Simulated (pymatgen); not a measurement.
# Replacing Ni by Mn in Ni₃Bi₂S₂: what the powder lines tell

Ni₃Bi₂S₂ in the monoclinic space group C2/m, with a = 11.103 Å, b = 8.048 Å, c = 7.935 Å and β = 133.8° (computed by DFT). Kinematic patterns for neutrons of 1.1545 Å, with 20 % of the Ni atoms replaced at random by Mn. Each pattern is scaled to its strongest line.

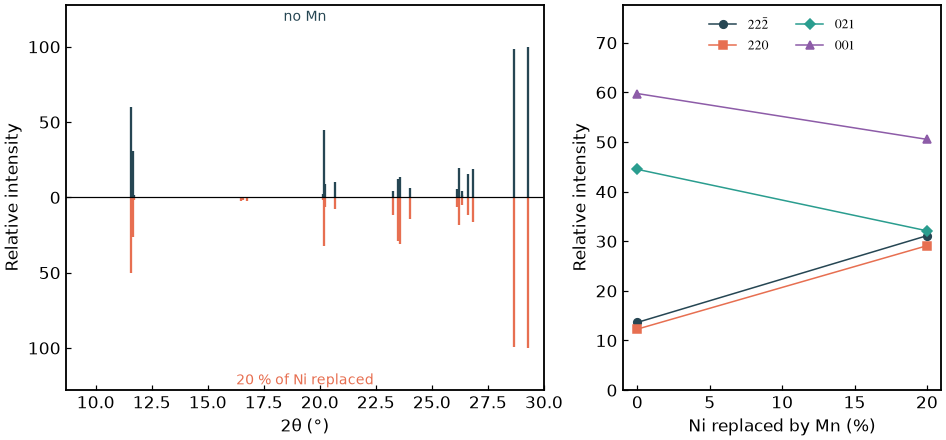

(222̄) at 23.59° changes most, from 14 % of the strongest line to 31 %. For neutrons Ni has a scattering length of 10.3 fm and Mn one of −3.7 fm, so the site's average goes to 7.5 fm. The cell was kept fixed, so the lines stay where they are; in a real solid solution the lattice constants would change too and shift them. The structure is taken as given: this run doesn't tell whether it is the form that the compound takes at room conditions.

Measured cost of the runs behind these results (pymatgen, neutron powder pattern, Ni3Bi2S2): 2 runs, 5.2 to 5.4 s each, on 1 thread of AMD EPYC 7R43 (Zen 3), shared host.
